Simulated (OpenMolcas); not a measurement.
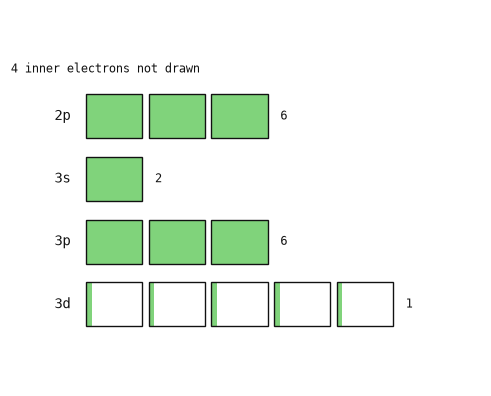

The outer shells of the leading configuration of the lowest level: a box for each of the 2l + 1 orbitals, shaded by the share of the shell that is filled, with the electron count at the right.

**Run report: V⁴⁺, multiconfigurational calculation**

V⁴⁺, among 6 point charges of −2 e at 1.95 Å, trigonal antiprism (D3d), axial distortion 0.97, whose field is part of the energies. Computed at this level: state-averaged CASSCF, active space 1 electron in the shell 3d, basis ANO-RCC-VTZP, DKH2 scalar Hamiltonian, spin-orbit coupling by RASSI with atomic mean-field integrals (OpenMolcas).

## Input file
```
&GATEWAY
Coord
1

V 0.0 0.0 0.0
Basis=ANO-RCC-VTZP
Group=XYZ
NoMove
AngMom=0.0 0.0 0.0
AMFI
XField
3 Angstrom 0
0.000000 1.559253 1.170995 -2.000000
1.350353 -0.779627 1.170995 -2.000000
1.350353 0.779627 -1.170995 -2.000000
&SEWARD
&RASSCF
FileOrb=start.orb
Symmetry=1
Spin=2
nActEl=1 0 0
Inactive=3 6
Ras2=5 0
CIRoot=5 5 1
SDav=5
CIMx=300
Iter=120 100
PrWF=0.3
OrbListing=Nothing
MaxOrb=0
>>> COPY $Project.JobIph JOB001
&RASSI
NrOfJobIphs=1 5
1 2 3 4 5
IphNames
JOB001
EJob
SpinOrbit
DIPRint=1.0
SOCoupling=1000.0
Subsets=2
Property=9
'ANGMOM' 1 'ANGMOM' 2 'ANGMOM' 3 'MLTPL  1' 1 'MLTPL  1' 2 'MLTPL  1' 3
'AMFI' 1 'AMFI' 2 'AMFI' 3
SOProperty=3
'ANGMOM' 1 'ANGMOM' 2 'ANGMOM' 3
```

The file start.orb holds starting orbitals from an earlier step. A driver script formed the levels outside the program, from RASSI's spin-orbit matrix and the active-space energies, averaged over the components of each term or state.

Command:
```bash
OMP_NUM_THREADS=1 MOLCAS_MEM=1689 MOLCAS_PROJECT=a pymolcas a.inp > a.log  # once for each step of the input, in one work folder
```

## Log (extracts)
```
--- SEWARD ---
Basis set label: V.ANO-RCC...6S5P3D2F1G.

      Electronic valence basis set:
      ------------------
      Associated Effective Charge  23.000000 au
      Associated Actual Charge     23.000000 au
      Nuclear Model: Point charge

      Shell  nPrim  nBasis  Cartesian Spherical Contaminant
         s      21       6        X
         p      15       5        X
         d      10       3                 X
         f       6       2                 X
         g       4       1                 X
                  Relativistic Douglas-Kroll-Hess integrals:
                    - DKH order of Hamiltonian: 2
                    - DKH order of Properties : 0
                  Atomic mean-field integrals
--- RASSCF ---
Wave function specifications:
      -----------------------------

      Number of closed shell electrons          18
      Number of electrons in active shells       1
      Max number of holes in RAS1 space          0
      Max nr of electrons in RAS3 space          0
      Number of inactive orbitals                9
      Number of active orbitals                  5
      Number of secondary orbitals              45
      Spin quantum number                      0.5
      State symmetry                             1
Orbital specifications:
      -----------------------

      Symmetry species                           1   2
                                                ag  au
      Frozen orbitals                            0   0
      Inactive orbitals                          3   6
      Active orbitals                            5   0
      RAS1 orbitals                              0   0
      RAS2 orbitals                              5   0
      RAS3 orbitals                              0   0
      Secondary orbitals                        22  23
      Deleted orbitals                           0   0
      Number of basis functions                 30  29
      Number of CSFs                             5
      Number of root(s) required                 5
      Iter CI   SX   CI       RASSCF       Energy    max ROT     max BLB   max BLB  Level Ln srch  Step   QN
          iter iter root      energy       change     param      element    value   shift minimum  type update
 Nr of preliminary CI iterations:   1
        1   1   10    0  -957.44472051    0.00E+00  -2.42E-01*   6  12 2 -5.35E-01*  0.58   0.00    SX    NO
        2   1   11    0  -957.71440775   -2.70E-01*  5.63E-02    6  15 2 -7.56E-02*  0.71   0.00    SX    NO
        3   1   10    0  -957.72332746   -8.92E-03* -1.58E-02    6  15 2 -1.60E-02*  0.72   0.00    SX    NO
        4   1    9    0  -957.72388964   -5.62E-04* -4.15E-03    6  15 2 -4.50E-03*  0.72   0.00    SX    NO
        5   1    9    0  -957.72393021   -4.06E-05* -1.58E-03    3  11 1 -1.22E-03*  0.72   1.38    QN   YES
        6   1    7    0  -957.72393374   -3.52E-06* -6.23E-05    3   9 1 -6.26E-05   0.72   1.01    QN   YES
        7   1    6    0  -957.72393374   -9.80E-09  -3.09E-05    3   9 1 -1.81E-05   0.72   1.33    QN   YES
      Convergence after  7 iterations
        8   1    6    0  -957.72393375   -7.91E-10  -3.09E-05    4  13 2  1.44E-06   0.72   1.33    QN   YES
      Natural orbitals and occupation numbers for root  1
      sym 1:   0.000000   1.000000  -0.000000   0.000000   0.000000
      Natural orbitals and occupation numbers for root  2
      sym 1:   0.000000  -0.000000   0.000000   1.000000  -0.000000
      Natural orbitals and occupation numbers for root  3
      sym 1:  -0.000000  -0.000000   1.000000  -0.000000   0.000000
::    RASSCF root number  1 Total energy:   -957.73406905
::    RASSCF root number  2 Total energy:   -957.73406905
::    RASSCF root number  3 Total energy:   -957.72878016
::    RASSCF root number  4 Total energy:   -957.71137525
::    RASSCF root number  5 Total energy:   -957.71137521
--- RASSI ---
SPIN-FREE ENERGIES:
  (Shifted by EMIN (a.u.) =       -957.7340690536)

 SF State       Relative EMIN(au)   Rel lowest level(eV)    D:o, cm**(-1)      L_eff

     1             0.0000000000        0.0000000000              0.0000         2.0
     2             0.0000000063        0.0000001721              0.0014         2.0
     3             0.0052888893        0.1439180108           1160.7770         2.0
     4             0.0226938008        0.6175297801           4980.7136         2.0
     5             0.0226938437        0.6175309461           4980.7230         2.0
     Dipole printing threshold changed to   1.00000000E+00
Eigenvalues of complex Hamiltonian:
   -----------------------------------
  (Shifted by EMIN (a.u.) =       -957.7340690536)

 SO State       Relative EMIN(au)   Rel lowest level(eV)    D:o, cm**(-1)     J-value

     1            -0.0008026772        0.0000000000              0.0000         1.3
     2            -0.0008026772        0.0000000000              0.0000         1.3
     3             0.0006129356        0.0385207858            310.6911         1.3
     4             0.0006129356        0.0385207858            310.6911         1.3
     5             0.0053040382        0.1661721895           1340.2691         2.1
     6             0.0053040382        0.1661721895           1340.2691         2.1
     7             0.0226061695        0.6369871679           5137.6480         1.8
     8             0.0226061695        0.6369871679           5137.6480         1.8
     9             0.0229560741        0.6465085559           5214.4432         1.8
    10             0.0229560741        0.6465085559           5214.4432         1.8
Weights of the five most important spin-orbit-free states for each spin-orbit state.

 SO State  Total energy (au)           Spin-free states, spin, and weights
 -------------------------------------------------------------------------------------------------------
    1        -0.000803       1 0.5  0.4985    2 0.5  0.4985    4 0.5  0.0015    5 0.5  0.0015    3 0.5  0.0000
    2        -0.000803       1 0.5  0.4985    2 0.5  0.4985    4 0.5  0.0015    5 0.5  0.0015    3 0.5  0.0000
    3         0.000613       2 0.5  0.4891    1 0.5  0.4891    3 0.5  0.0204    5 0.5  0.0008    4 0.5  0.0008
    4         0.000613       2 0.5  0.4891    1 0.5  0.4891    3 0.5  0.0204    5 0.5  0.0008    4 0.5  0.0008
    5         0.005304       3 0.5  0.9750    2 0.5  0.0105    1 0.5  0.0105    5 0.5  0.0020    4 0.5  0.0020
    6         0.005304       3 0.5  0.9750    2 0.5  0.0105    1 0.5  0.0105    5 0.5  0.0020    4 0.5  0.0020
    7         0.022606       4 0.5  0.4973    5 0.5  0.4972    3 0.5  0.0046    1 0.5  0.0004    2 0.5  0.0004
    8         0.022606       4 0.5  0.4973    5 0.5  0.4972    3 0.5  0.0046    1 0.5  0.0004    2 0.5  0.0004
    9         0.022956       5 0.5  0.4985    4 0.5  0.4984    2 0.5  0.0015    1 0.5  0.0015    3 0.5  0.0000
   10         0.022956       5 0.5  0.4985    4 0.5  0.4984    2 0.5  0.0015    1 0.5  0.0015    3 0.5  0.0000
 -------------------------------------------------------------------------------------------------------
```

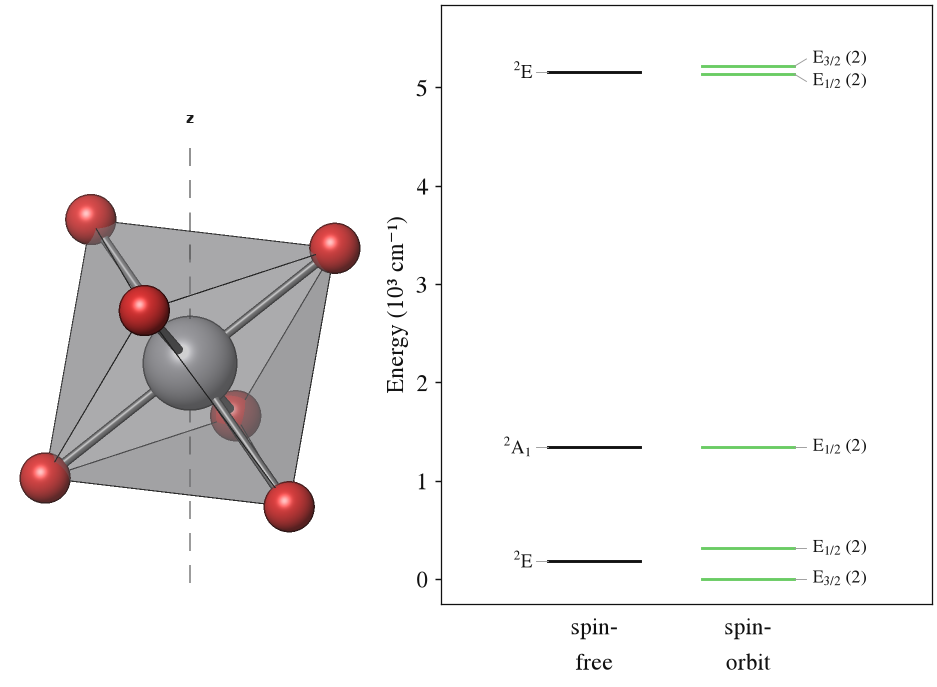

V⁴⁺ (3d) among 6 point charges of −2 e at 1.95 Å, arranged as: trigonal antiprism (D3d), axial distortion 0.97, with its levels. Labels give the representation in O, Td, D4 or D3 as the site allows (double group for half-integer spin) where it could be assigned and, in brackets, the degeneracy; spin-free states, where drawn, share the zero of the spin-orbit levels. The ground level is E₃/₂, a Kramers doublet, 100 % from states of spin multiplicity 2. Its principal g values are 0.00, 0.00 and 0.85, easy-axis. The next level lies at 311 cm⁻¹ (E₁/₂). The lowest spin-free state is ²E, from the free-ion D term; of the same spin there follow at 1,160 cm⁻¹ (²A₁) and 4,980 cm⁻¹ (²E) above it.

## Summary

| quantity | value |
| --- | --- |
| outcome | converged |
| energy of the lowest spin-free term | −957.73407 hartree |
| energy of the lowest spin-orbit level | −957.73487 hartree |
| largest spread among components of a term | 0.0 cm⁻¹ |
| hardware | 1 thread of Arm Neoverse V2, 24 GiB of memory available, shared host |
| wall time | 1.4 s |

## Notes

Caveats: point charges lack covalency, field too small at true ligand charges.
